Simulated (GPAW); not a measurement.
## A GW chain in GPAW: Bi2Te3 (Tellurobismuthite)

Wanted: ground state, empty states, screening and self-energy for Bi2Te3 (Tellurobismuthite).

Program: GPAW 26.7.0. Level of theory: LDA and many-body steps on it, plane waves. Results are calculated unless marked as measured.

**The experiments to reproduce.**

- Gap 175 ± 10 meV: direct gap in the mirror planes; Landau level spectroscopy, quoted from earlier work; film (quoted in “Electronic band structure of Sb2Te3”, 2023, arxiv:2312.07402).

- Gap 170 meV: fundamental gap, upper end of quoted experimental range; earlier experiments; bulk crystal (quoted in “Bulk Band Structure of Bi2Te3”, 2014, arxiv:1403.3050).

- Gap 0.14 eV: indirect optical gap from Tauc plot; FTIR optical absorption; 300 K; ceramic (individual Bi2Te3) (“Metavalently bonded tellurides: the essence of improved thermoelectric performance in elemental Te”, 2024, pmc:11014947).

- Gap 130 meV: fundamental gap, lower end of quoted experimental range; earlier experiments; bulk crystal (quoted in “Bulk Band Structure of Bi2Te3”, 2014, arxiv:1403.3050).

- Gap 145 meV: indirect bulk gap, separation between bulk valence band and bulk conduction band from ARPES; ARPES (He I, 21.2 eV); 300 K; film (10 quintuple layer MBE film, air-exposed for 5 min so that the conduction band is occupied) on BaF2 (111) (“Intrinsic conduction through topological surface states of insulating Bi2Te3 epitaxial thin films”, 2014, arxiv:1410.1356).

This is a selection; 1 further report is not listed.

Report form: the programs' logs are mostly left out.

**1. Set-up**

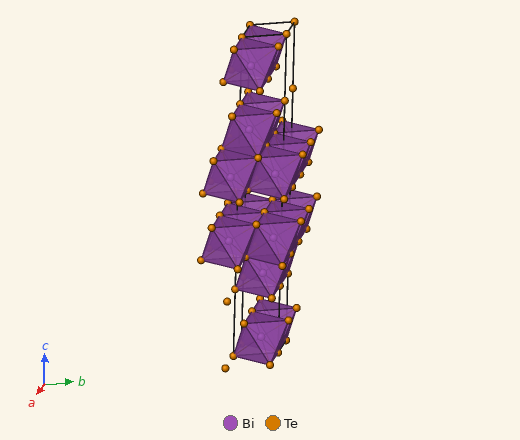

Start, viewed slightly off an axis; bismuth purple, tellurium orange. 2×1×1 cells are drawn. This picture shows the conventional cell, with its axes. Bonds to atoms that aren't drawn are left out. Some periodic images of atoms are drawn too.

The cell and positions come from the Crystallography Open Database and are kept as given unless a step says otherwise. Spin-orbit coupling is left out unless a step names it.

**2. Ground state**

This step: GPAW 26.7.0; DFT, LDA, plane waves, PAW.

The ground-state density comes first.

run.py reads:

```python
import json
import numpy as np
from gpaw.mpi import world
from ase import Atoms
from gpaw import GPAW, PW, FermiDirac

atoms = Atoms(['Bi', 'Bi', 'Te', 'Te', 'Te'],
    cell=[[2.1930000000, 1.2661291403, 10.1656666667],
      [-2.1930000000, 1.2661291403, 10.1656666667],
      [0.0000000000, -2.5322582807, 10.1656666667]],
    scaled_positions=[[0.4000000000, 0.4000000000, 0.4000000000],
      [0.6000000000, 0.6000000000, 0.6000000000],
      [0.0000000000, 0.0000000000, 0.0000000000],
      [0.2095000000, 0.2095000000, 0.2095000000],
      [0.7905000000, 0.7905000000, 0.7905000000]],
    pbc=(True, True, True))
calc = GPAW(mode=PW(450),
    xc='LDA',
    kpts={'size': (6, 6, 6), 'gamma': True},
    occupations=FermiDirac(0.001),
    nbands=-8,
    convergence={'density': 1e-6, 'bands': -3},
    maxiter=100,
    txt='gs.txt')
atoms.calc = calc
res = {'energy': atoms.get_potential_energy()}
kpts = calc.get_ibz_k_points()
res['kpts'] = kpts
res['eigenvalues'] = [calc.get_eigenvalues(kpt=k) for k in range(len(kpts))]
res['n_electrons'] = calc.get_number_of_electrons()
calc.write('gs.gpw')

if world.rank == 0:
    with open('result.json', 'w') as f:
        json.dump(res, f, default=lambda x: x.tolist())
```

Command:

```sh
$ mpirun -n 8 gpaw python run.py
```

Wall time 29 s (8 MPI ranks of Intel Xeon Platinum 8488C (Sapphire Rapids), shared host); peak memory 2.8 GiB; 3.9 min of CPU time.

This step gave:

```yaml
total_energy: -23.43 eV
gap: 0.1822 eV
k_of_the_valence_top: 0, 0, 0
k_of_the_conduction_bottom: 0, 0, 0
least_direct_gap: 0.1822 eV
```

The gap is direct, at Γ.

**3. Empty states on the mesh, 4×4×4 mesh, 211 bands**

The sums over transitions need many empty states on a uniform mesh; this step solves for them.

run.py reads:

```python
import json
import numpy as np
from gpaw.mpi import world
from gpaw import GPAW

calc = GPAW('gs.gpw').fixed_density(kpts={'size': (4, 4, 4), 'gamma': True},
    nbands=246,
    convergence={'bands': 211},
    txt='nscf.txt')
calc.write('full.gpw', mode='all')
res = {}
kpts = calc.get_ibz_k_points()
res['kpts'] = kpts
res['eigenvalues'] = [calc.get_eigenvalues(kpt=k) for k in range(len(kpts))]
res['n_electrons'] = calc.get_number_of_electrons()

if world.rank == 0:
    with open('result.json', 'w') as f:
        json.dump(res, f, default=lambda x: x.tolist())
```

Command:

```sh
$ mpirun -n 8 gpaw python run.py
```

Run time: 2.1 min. Hardware: 8 MPI ranks; peak memory 3.6 GiB.

This step gave:

```yaml
gap: 0.1822 eV
k_of_the_valence_top: 0, 0, 0
k_of_the_conduction_bottom: 0, 0, 0
least_direct_gap: 0.1822 eV
k_points_computed: 13
lowest_point_of_the_top_converged_band_above_the_valence_top: 53.0416 eV
```

On this mesh the gap is 0.182 eV.

**4. Screening and self-energy, 4×4×4 mesh, 201 bands, screening to 65 eV**

G0W0 replaces the xc potential by the self-energy, built once from these orbitals. Only a window of levels is corrected, while the sums run over the empty bands that the input names.

This step: G0W0 on LDA, plane waves, PAW.

run.py reads:

```python
import json
import numpy as np
from gpaw.mpi import world
from gpaw.response.g0w0 import G0W0

gw = G0W0('full.gpw',
    filename='gw',
    kpts=[0],
    bands=(22, 26),
    ecut=65,
    nbands=201,
    integrate_gamma='WS',
    ppa=True)
gw.calculate()
res = {mode: {k: v for k, v in r.items() if k != 'sigma_eskwn'}
       for mode, r in gw.all_results.items()}

if world.rank == 0:
    with open('result.json', 'w') as f:
        json.dump(res, f, default=lambda x: x.tolist())
```

Command:

```sh
$ mpirun -n 8 gpaw python run.py
```

The job ended after 9.5 min (8 MPI ranks; peak memory 7.5 GiB).

Numbers from this step:

* G0W0 gap on the points computed: 0.3111 eV
* least direct G0W0 gap on the computed points: 0.3111 eV
* Z at the valence top: 0.7814
* Z at the conduction bottom: 0.7919
* starting gap on the mesh: 0.1822 eV
* k of the valence top: 0, 0, 0
* k of the conduction bottom: 0, 0, 0

The gap on the mesh goes from 0.18 eV to 0.31 eV, a correction of +0.13 eV.

Limits: finite bands, cutoff and mesh; model gap, bands may invert with spin-orbit coupling; no spin-orbit coupling. v1 is the top filled band, c1 the lowest empty one. Levels before and after the correction, in eV, zero at the valence-band top of each column:

|  | conduction bottom | valence top |
| --- | --- | --- |
| Kohn-Sham | 0.18 | 0.00 |
| G0W0 | 0.31 | 0.00 |

|  | level | energy (eV) |
| --- | --- | --- |
| Kohn-Sham | Γ v2 | -0.857 |
| Kohn-Sham | Γ v1 | 0.000 |
| Kohn-Sham | Γ c1 | 0.182 |
| Kohn-Sham | Γ c2 | 0.606 |
| G0W0 | Γ v2 | -1.078 |
| G0W0 | Γ v1 | 0.000 |
| G0W0 | Γ c1 | 0.311 |
| G0W0 | Γ c2 | 0.654 |

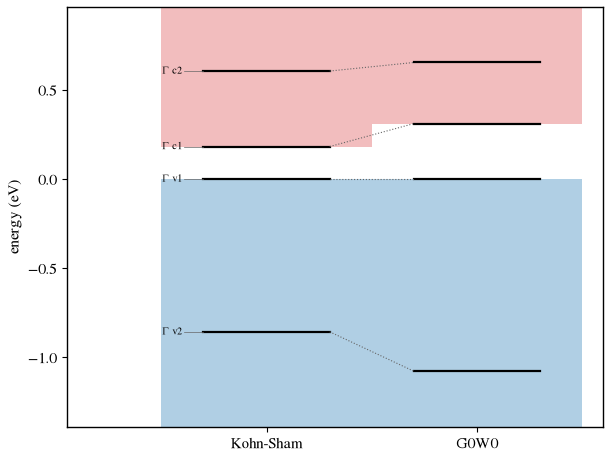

Levels before and after the correction. Shaded: valence and conduction bands.

**5. Where the time went**

Times are wall times on 8 MPI ranks of Intel Xeon Platinum 8488C (Sapphire Rapids), shared host, good to a factor of about two.

| step | time | share | memory (GiB) |
| --- | --- | --- | --- |
| ground state | 29 s | 4 % | 2.8 |
| empty states on the mesh | 2.1 min | 17 % | 3.6 |
| screening and self-energy | 9.5 min | 79 % | 7.5 |

**6. What came out**

```
LDA gap              : 0.18 eV, direct
G0W0 gap on the mesh : 0.31 eV
GW settings          : 4×4×4 mesh, 201 bands, screening to 65 eV, Godby-Needs plasmon pole
known limits         : not at the basis limit; model gap, bands may invert with spin-orbit coupling; no spin-orbit coupling
```

**Reading.** G0W0 moves the gap on the mesh from 0.18 eV to 0.31 eV (+0.13 eV), with Z of 0.78 and 0.79 at the edges. Only 1 of the mesh's irreducible points was corrected, so a valley elsewhere could overtake. The dearest step here is «screening and self-energy». Against experiment, by G0W0@LDA: the direct gap of 0.31 eV lies +0.14 eV from the measured 175 ± 10 meV (direct, quoted 2023); the gap of 0.31 eV lies +0.14 eV from the measured 170 meV (kind not stated, quoted 2014); the gap of 0.31 eV lies +0.17 eV from the measured 0.14 eV (indirect, 300 K, 2024); the gap of 0.31 eV lies +0.18 eV from the measured 130 meV (kind not stated, quoted 2014); the gap of 0.31 eV lies +0.17 eV from the measured 145 meV (indirect, 300 K, on BaF2 (111), 2014). An exciton line or allowed optical edge lies below the quasiparticle gap by the binding energy; a forbidden edge can push the onset above it. The calculation has static nuclei and no excitons; a measured gap holds zero-point and thermal motion, which mostly lowers it. With atoms this heavy the missing spin-orbit coupling can matter too. Bands and cutoff are finite, so the gap is not at the basis limit. The miss can reach some tenths of an eV and take either sign; the mesh is an error of its own. These stock PAW sets were not made for GW; the filled d or f shell of Te lies in the frozen core, which bears on start and correction. In the G0W0 run levels were corrected at 1 k point alone, so a gap called «on the mesh» is the least over those, and an edge elsewhere would be missed. Where an edge is built on 6p states of lead, bismuth or thallium, scalar-relativistic gaps usually stand too wide, by a few tenths to over one eV. With atoms this heavy and so narrow a gap, spin-orbit coupling can invert the bands. These scalar-relativistic gaps are then model values, not to be set against experiment, and a spin-orbit change taken from DFT can't simply be added.

[Paths, hosts, dates, memory and timing lines, banners, echoed tables and standing remarks are left out of the program output.]

[Logs are printed without paths, hosts, clocks, repeated set-up lines and the standing remarks that a program may print on its own settings, such as how far it seeks lower states.]

[Runs of the session that timed out or met a known fault of the program may be left out.]

[Hosts, paths, dates, database ids (printed as entryN), source tags and the programs' standing remarks are cut or masked in the printed files.]
